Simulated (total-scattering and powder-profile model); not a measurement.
# How small crystallites broaden the lines of ScF₃

ScF₃ in the trigonal space group R3̄c, a = 5.244 Å and c = 14.109 Å. The lines were simulated for X-rays of 0.4138 Å with everything equal but the crystallites: large ones, ones of 30 nm and 8 nm, and ones with a microstrain of 0.2 %. The left panel shows the shape that the simulation gives one line, without its neighbours; the right one shows the widths of all lines.

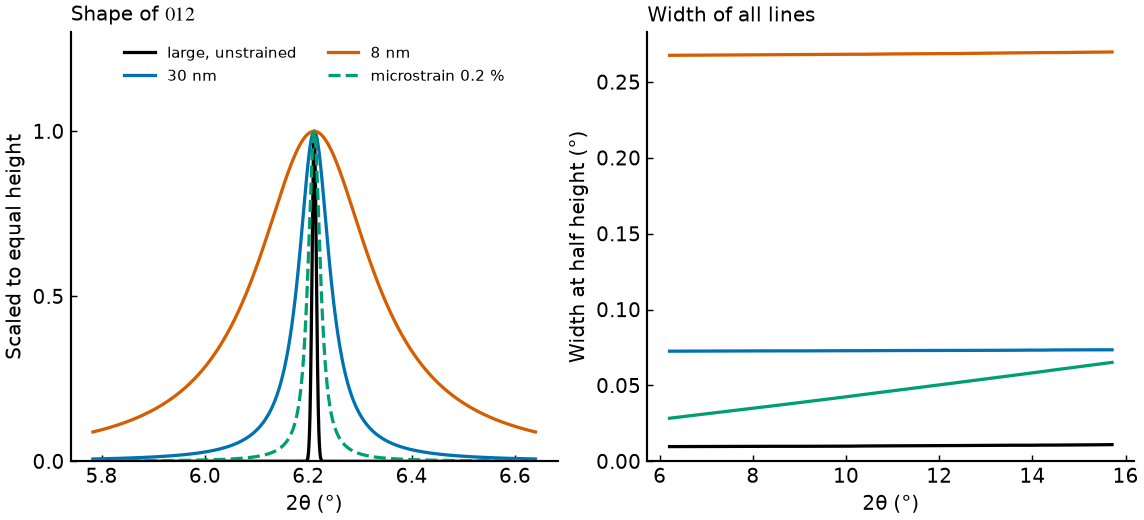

(012) at 6.2° is 0.010° wide for large, unstrained crystallites, which is the instrument's share, and 0.268° for crystallites of 8 nm. Scherrer's formula D = 0.9λ/(β cos θ), with the difference of 0.258° as β, gives 8.3 nm, close to the 8 nm put in. Microstrain, a spread of the lattice constants, broadens lines by 4ε tan θ and so acts most at high angles (0.028° to 0.065° wide over this range at 0.2 %), while the size broadens them by 1/cos θ, nearly evenly at low angles. That difference tells the two apart.
